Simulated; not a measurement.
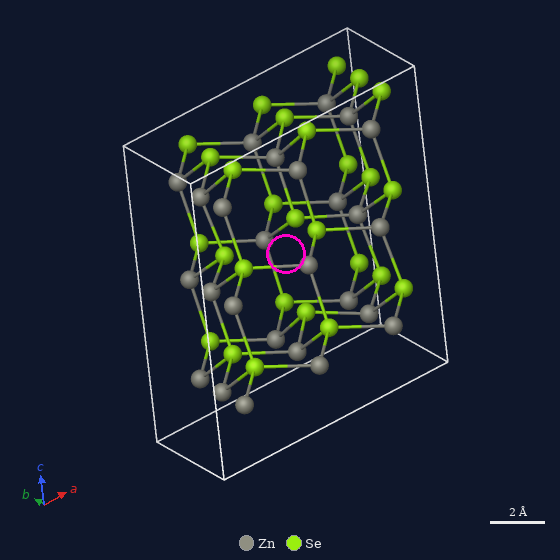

The crystal in a ball-and-stick representation, seen from a general direction. The supercell is drawn as a box. The host is ZnSe, in a cell of 54 sites, and the cell carries a charge of -1. A ring marks the defect's site.

Name the defect and give its surroundings.

A zinc vacancy. Around the empty site lie four Se at about 2.4 Å.

Run with DFT PBE, scalar-relativistic, plane waves, PAW and these settings: a kinetic-energy cutoff of 420 eV, k-grid 2×2×2, Gaussian smearing of 0.01 eV, collinear spins.

Does the defect carry a magnetic moment?

Yes, a net moment of 0.2 μB per cell in this solution, though bands are partly filled on the k-mesh, so it needn't be a moment of the defect.

The atoms were relaxed in the host's cell with DFT PBE, scalar-relativistic, plane waves, PAW.

Cost: the PBE relaxation behind this (53 atoms in its input) took 11 min of wall time on 8 threads of Intel Xeon Platinum 8259CL (Skylake/Cascade Lake), with a peak memory of 16 GiB. The machine was shared, so the time is rough. The program was a development build.
